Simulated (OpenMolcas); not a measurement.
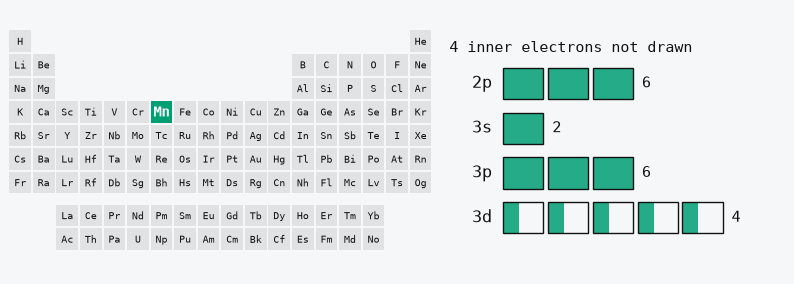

Figure 1. Left, the place of manganese in the periodic table; right, the outer shells of the leading configuration of the lowest level: a box for each of the 2l + 1 orbitals, shaded by the share of the shell that is filled, with the electron count at the right.

**Multiconfigurational calculation, with input and output: Mn³⁺**

- system: Mn³⁺, among 6 point charges of −2 e at 2.12 Å, octahedron (Oh), whose field is part of the energies.
- method: state-averaged SS-CASPT2, IPEA shift 0.25, imaginary shift 0.1 hartree, closed shells 3s 3p correlated, active space 4 electrons in the shell 3d, basis ANO-RCC-VDZP, DKH2 scalar Hamiltonian, spin-orbit coupling by RASSI with atomic mean-field integrals (OpenMolcas)

### Input file
```
&GATEWAY
Coord
1

Mn 0.0 0.0 0.0
Basis=ANO-RCC-VDZP
Group=XYZ
NoMove
AngMom=0.0 0.0 0.0
AMFI
XField
3 Angstrom 0
2.120000 0.000000 0.000000 -2.000000
0.000000 2.120000 0.000000 -2.000000
0.000000 0.000000 2.120000 -2.000000
&SEWARD
&RASSCF
FileOrb=start.orb
Symmetry=1
Spin=5
nActEl=4 0 0
Inactive=3 6
Ras2=5 0
CIRoot=5 5 1
SDav=5
CIMx=300
Iter=120 100
PrWF=0.3
OrbListing=Nothing
MaxOrb=0
>>> COPY $Project.JobIph JOB001
&RASSCF
FileOrb=start.orb
Symmetry=1
Spin=3
nActEl=4 0 0
Inactive=3 6
Ras2=5 0
CIRoot=45 45 1
SDav=45
CIMx=300
Iter=120 100
PrWF=0.3
OrbListing=Nothing
MaxOrb=0
>>> COPY $Project.JobIph JOB002
&RASSCF
FileOrb=start.orb
Symmetry=1
Spin=1
nActEl=4 0 0
Inactive=3 6
Ras2=5 0
CIRoot=50 50 1
SDav=50
CIMx=300
Iter=120 100
PrWF=0.3
OrbListing=Nothing
MaxOrb=0
>>> COPY $Project.JobIph JOB003
&RASSI
NrOfJobIphs=3 5 45 50
1 2 3 4 5
1 2 3 4 5 6 7 8 9 10 11 12 13 14 15 16 17 18 19 20 21 22 23 24 25 26 27
28 29 30 31 32 33 34 35 36 37 38 39 40 41 42 43 44 45
1 2 3 4 5 6 7 8 9 10 11 12 13 14 15 16 17 18 19 20 21 22 23 24 25 26 27
28 29 30 31 32 33 34 35 36 37 38 39 40 41 42 43 44 45 46 47 48 49 50
IphNames
JOB001
JOB002
JOB003
EJob
SpinOrbit
DIPRint=1.0
SOCoupling=1000.0
Subsets=2
Property=9
'ANGMOM' 1 'ANGMOM' 2 'ANGMOM' 3 'MLTPL  1' 1 'MLTPL  1' 2 'MLTPL  1' 3
'AMFI' 1 'AMFI' 2 'AMFI' 3
SOProperty=3
'ANGMOM' 1 'ANGMOM' 2 'ANGMOM' 3
>>> COPY JOB001 $Project.JobIph
&CASPT2
Multistate=5 1 2 3 4 5
NoMult
Frozen=2 3
IPEA=0.25
Imaginary=0.1
MaxIter=60
WThr=0.0 0.3 0.05
PrWF=0.5
NoMix
>>> COPY JOB002 $Project.JobIph
&CASPT2
Multistate=45 1 2 3 4 5 6 7 8 9 10 11 12 13 14 15 16 17 18 19 20 21 22
23 24 25 26 27 28 29 30 31 32 33 34 35 36 37 38 39 40 41 42 43 44 45
NoMult
Frozen=2 3
IPEA=0.25
Imaginary=0.1
MaxIter=60
WThr=0.0 0.3 0.05
PrWF=0.5
NoMix
>>> COPY JOB003 $Project.JobIph
&CASPT2
Multistate=50 1 2 3 4 5 6 7 8 9 10 11 12 13 14 15 16 17 18 19 20 21 22
23 24 25 26 27 28 29 30 31 32 33 34 35 36 37 38 39 40 41 42 43 44 45 46
47 48 49 50
NoMult
Frozen=2 3
IPEA=0.25
Imaginary=0.1
MaxIter=60
WThr=0.0 0.3 0.05
PrWF=0.5
NoMix
```

The file start.orb holds starting orbitals from an earlier step. A driver script formed the levels outside the program, from RASSI's spin-orbit matrix and the CASPT2 energies (for multi-state variants, the effective Hamiltonian), averaged over the components of each term or state. The log and the time are those of the CASPT2 step.

Hardware: 1 CPU thread, shared host.

### Output (extracts)
```
--- CASPT2 ---
Orbital specifications:
      -----------------------

      Symmetry species                           1   2
                                                ag  au
      Frozen orbitals                            2   3
      Inactive orbitals                          1   3
      Active orbitals                            5   0
      Secondary orbitals                         7  13
      Deleted orbitals                           0   0
      Number of basis functions                 15  19
Type of calculation                        SS-CASPT2
      Fock operator                              state-specific
      IPEA shift                                 0.25
      Real shift                                 0.00
      Imaginary shift                            0.10
      The input orbitals will be transformed to quasi-canonical
Reference energy:       -1164.3976152022
      E2 (Non-variational):      -0.2605694591
      Shift correction:          -0.0000742756
      E2 (Variational):          -0.2606437348
      Total energy:           -1164.6582589370
      Residual norm:              0.0000007665
      Reference weight:           0.96086
      Contributions to the CASPT2 correlation energy
      Active & Virtual Only:         -0.0323310907
      One Inactive Excited:          -0.1270272101
      Two Inactive Excited:          -0.1012111583
Reference energy:       -1164.3976152022
      E2 (Non-variational):      -0.2606245697
      Shift correction:          -0.0000743558
      E2 (Variational):          -0.2606989255
      Total energy:           -1164.6583141277
      Residual norm:              0.0000008713
      Reference weight:           0.96083
      Contributions to the CASPT2 correlation energy
      Active & Virtual Only:         -0.0323307549
      One Inactive Excited:          -0.1270841942
      Two Inactive Excited:          -0.1012096206
::    CASPT2 Root  1     Total energy:  -1164.65825894
::    CASPT2 Root  2     Total energy:  -1164.65831413
::    CASPT2 Root  3     Total energy:  -1164.64439994
::    CASPT2 Root  4     Total energy:  -1164.64440218
::    CASPT2 Root  5     Total energy:  -1164.64440218
--- CASPT2 ---
Orbital specifications:
      -----------------------

      Symmetry species                           1   2
                                                ag  au
      Frozen orbitals                            2   3
      Inactive orbitals                          1   3
      Active orbitals                            5   0
      Secondary orbitals                         7  13
      Deleted orbitals                           0   0
      Number of basis functions                 15  19
Type of calculation                        SS-CASPT2
      Fock operator                              state-specific
      IPEA shift                                 0.25
      Real shift                                 0.00
      Imaginary shift                            0.10
      The input orbitals will be transformed to quasi-canonical
Reference energy:       -1164.2959563536
      E2 (Non-variational):      -0.2645838603
      Shift correction:          -0.0000841639
      E2 (Variational):          -0.2646680242
      Total energy:           -1164.5606243778
      Residual norm:              0.0000002858
      Reference weight:           0.95948
      Contributions to the CASPT2 correlation energy
      Active & Virtual Only:         -0.0336288768
      One Inactive Excited:          -0.1324719753
      Two Inactive Excited:          -0.0984830082
Reference energy:       -1164.2959563536
      E2 (Non-variational):      -0.2645638125
      Shift correction:          -0.0000841694
      E2 (Variational):          -0.2646479819
      Total energy:           -1164.5606043355
      Residual norm:              0.0000002900
      Reference weight:           0.95949
      Contributions to the CASPT2 correlation energy
      Active & Virtual Only:         -0.0336099939
      One Inactive Excited:          -0.1324676864
      Two Inactive Excited:          -0.0984861323
::    CASPT2 Root  1     Total energy:  -1164.56062438
::    CASPT2 Root  2     Total energy:  -1164.56060434
::    CASPT2 Root  3     Total energy:  -1164.56059671
::    CASPT2 Root  4     Total energy:  -1164.55509402
::    CASPT2 Root  5     Total energy:  -1164.55502336
::    CASPT2 Root  6     Total energy:  -1164.55506233
::    CASPT2 Root  7     Total energy:  -1164.55509557
::    CASPT2 Root  8     Total energy:  -1164.55509560
::    CASPT2 Root  9     Total energy:  -1164.55145084
::    CASPT2 Root 10     Total energy:  -1164.55144922
::    CASPT2 Root 11     Total energy:  -1164.55131115
::    CASPT2 Root 12     Total energy:  -1164.54912000
::    CASPT2 Root 13     Total energy:  -1164.54270564
::    CASPT2 Root 14     Total energy:  -1164.54210817
::    CASPT2 Root 15     Total energy:  -1164.54274443
::    CASPT2 Root 16     Total energy:  -1164.53906266
::    CASPT2 Root 17     Total energy:  -1164.53905011
::    CASPT2 Root 18     Total energy:  -1164.53903597
::    CASPT2 Root 19     Total energy:  -1164.53852632
::    CASPT2 Root 20     Total energy:  -1164.53039660
::    CASPT2 Root 21     Total energy:  -1164.53033587
::    CASPT2 Root 22     Total energy:  -1164.52967951
::    CASPT2 Root 23     Total energy:  -1164.52966825
::    CASPT2 Root 24     Total energy:  -1164.52972919
::    CASPT2 Root 25     Total energy:  -1164.52473954
::    CASPT2 Root 26     Total energy:  -1164.52478953
::    CASPT2 Root 27     Total energy:  -1164.52443134
::    CASPT2 Root 28     Total energy:  -1164.51767653
::    CASPT2 Root 29     Total energy:  -1164.51776388
::    CASPT2 Root 30     Total energy:  -1164.51776196
--- CASPT2 ---
Orbital specifications:
      -----------------------

      Symmetry species                           1   2
                                                ag  au
      Frozen orbitals                            2   3
      Inactive orbitals                          1   3
      Active orbitals                            5   0
      Secondary orbitals                         7  13
      Deleted orbitals                           0   0
      Number of basis functions                 15  19
Type of calculation                        SS-CASPT2
      Fock operator                              state-specific
      IPEA shift                                 0.25
      Real shift                                 0.00
      Imaginary shift                            0.10
      The input orbitals will be transformed to quasi-canonical
Reference energy:       -1164.2432192926
      E2 (Non-variational):      -0.2678916217
      Shift correction:          -0.0000841954
      E2 (Variational):          -0.2679758171
      Total energy:           -1164.5111951097
      Residual norm:              0.0000002003
      Reference weight:           0.95899
      Contributions to the CASPT2 correlation energy
      Active & Virtual Only:         -0.0336342112
      One Inactive Excited:          -0.1365470776
      Two Inactive Excited:          -0.0977103329
Reference energy:       -1164.2432192926
      E2 (Non-variational):      -0.2683325281
      Shift correction:          -0.0000842449
      E2 (Variational):          -0.2684167730
      Total energy:           -1164.5116360655
      Residual norm:              0.0000002007
      Reference weight:           0.95889
      Contributions to the CASPT2 correlation energy
      Active & Virtual Only:         -0.0337003449
      One Inactive Excited:          -0.1367729030
      Two Inactive Excited:          -0.0978592803
::    CASPT2 Root  1     Total energy:  -1164.51119511
::    CASPT2 Root  2     Total energy:  -1164.51163607
::    CASPT2 Root  3     Total energy:  -1164.51086444
::    CASPT2 Root  4     Total energy:  -1164.51104333
::    CASPT2 Root  5     Total energy:  -1164.51059569
::    CASPT2 Root  6     Total energy:  -1164.50492883
::    CASPT2 Root  7     Total energy:  -1164.50818487
::    CASPT2 Root  8     Total energy:  -1164.50781933
::    CASPT2 Root  9     Total energy:  -1164.50844789
::    CASPT2 Root 10     Total energy:  -1164.50763474
::    CASPT2 Root 11     Total energy:  -1164.50355087
::    CASPT2 Root 12     Total energy:  -1164.50328818
::    CASPT2 Root 13     Total energy:  -1164.50340499
::    CASPT2 Root 14     Total energy:  -1164.49118047
::    CASPT2 Root 15     Total energy:  -1164.49141597
::    CASPT2 Root 16     Total energy:  -1164.49127681
::    CASPT2 Root 17     Total energy:  -1164.49592506
::    CASPT2 Root 18     Total energy:  -1164.49570567
::    CASPT2 Root 19     Total energy:  -1164.47850670
::    CASPT2 Root 20     Total energy:  -1164.47818385
::    CASPT2 Root 21     Total energy:  -1164.47779304
::    CASPT2 Root 22     Total energy:  -1164.48581906
::    CASPT2 Root 23     Total energy:  -1164.47103202
::    CASPT2 Root 24     Total energy:  -1164.47133555
::    CASPT2 Root 25     Total energy:  -1164.46824170
::    CASPT2 Root 26     Total energy:  -1164.45296032
::    CASPT2 Root 27     Total energy:  -1164.45321504
::    CASPT2 Root 28     Total energy:  -1164.45316880
::    CASPT2 Root 29     Total energy:  -1164.43513180
::    CASPT2 Root 30     Total energy:  -1164.43555272
```

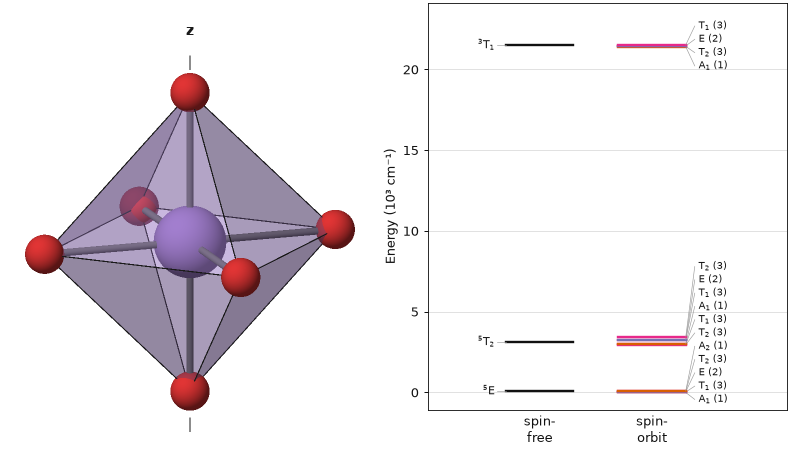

Figure 2. Mn³⁺ (3d⁴) among 6 point charges of −2 e at 2.12 Å, arranged as: octahedron (Oh), with its levels. Labels give the representation in O, Td, D4 or D3 as the site allows (double group for half-integer spin) where it could be assigned and, in brackets, the degeneracy; spin-free states, where drawn, share the zero of the spin-orbit levels. The ground level is A₁, non-degenerate, 100 % from states of spin multiplicity 5. The next level lies at 26 cm⁻¹ (T₁). The lowest spin-free state is ⁵E, from the free-ion D term; of the same spin there follows at 3,050 cm⁻¹ (⁵T₂) above it.

### Summary

| quantity | value |
| --- | --- |
| outcome | converged; degenerate states are split by up to 413 cm⁻¹ |
| energy of the lowest spin-free term | −1164.65829 hartree |
| energy of the lowest spin-orbit level | −1164.65878 hartree |
| CASPT2 correlation energy | −0.2607 hartree |
| largest spread among components of a term | 413.1 cm⁻¹ |
| lowest reference weight | 0.946 |
| wall time | 6 s |

### Notes

The components of ³T1, which symmetry makes degenerate, are split by 413 cm⁻¹ in CASPT2, and those of 16 more by over 50 cm⁻¹. This is an artefact; the levels of such states rest on averages and are uncertain by about as much. Caveats: orbital doublet at a regular site, Jahn-Teller distortion not allowed for; point charges lack covalency, field too small at true ligand charges; small active space favours high spin, ground spin may be wrong.
